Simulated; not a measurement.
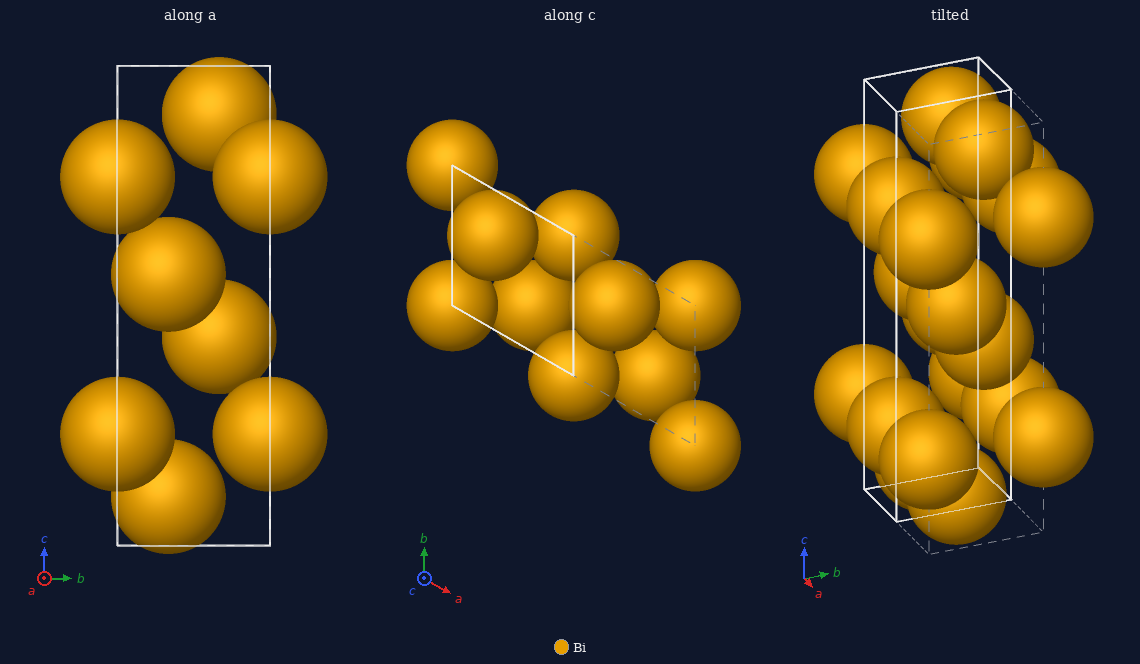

Structure drawing (space-filling), viewed along the a axis, along the c axis and slightly off an axis. One conventional unit cell is drawn solid; the view covers 2×1×1 cells. Cell: a = 4.535 Å, b = 4.535 Å, c = 12.350 Å, α = 90.00°, β = 90.00°, γ = 120.00°.

Characterise what is shown.

The element is bismuth. It takes space group R-3m (No. 166) on a rhombohedral (trigonal R) lattice. Type of structure: α-arsenic (A7) type. The cell holds six atoms. The coordination shell of Bi holds three Bi in a trigonal pyramidal arrangement at about 3.1 Å.

Starting structure: a structure as deposited in the Crystallography Open Database. Earlier steps of the study may have refined or changed the cell and positions. A calculation with the program used it as input.
